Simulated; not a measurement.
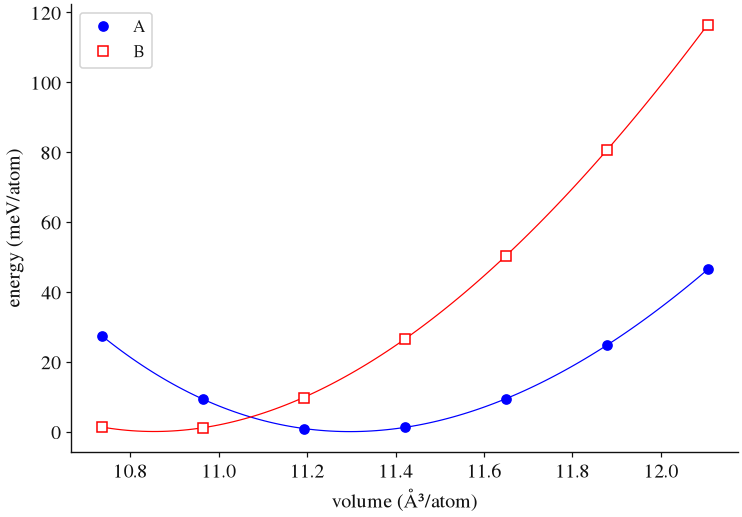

The figure compares two calculations of the energy against volume, each curve from its own zero. The first is for HfMoC₂, space group P4/mmm (No. 123).

The cell holds 4 atoms.

How it was computed, with an electronic-structure code: all-electron LAPW DFT, no spin polarisation; energies at scaled volumes of the given cell, shape and fractions fixed, counted from the fit's minimum, third-order Birch-Murnaghan fit. Level: r2SCAN.

- k mesh: 8×8×6
- occupations: Fermi–Dirac
- smearing width: 0.05 eV
- potentials: all electron LAPW, scalar relativistic
- program settings: basis error eV/atom 0.002

In the second, the level changes from r2SCAN to LDA.

**Which of A and B is the second calculation, and what did the change do?**

B. The equilibrium volume falls from 11.30 to 10.85 Å³/atom (−4.0 %) and the bulk modulus rises from 289 to 312 GPa (+8.0 %).

For both, limits of the calculation: shape and atomic fractions are frozen while scaling, which makes layered, chain and framework solids too stiff.

V0 and the bulk modulus come from third-order Birch–Murnaghan fits.

Wall-clock times with 4 atoms in the input: LDA equation of state, 3.3 min; r2SCAN equation of state, 4 min. They ran on 2 threads of Arm Neoverse V2. The times give a sense of scale, and aren't a controlled comparison. The hosts were shared, so the times are rough. The program was a development build.
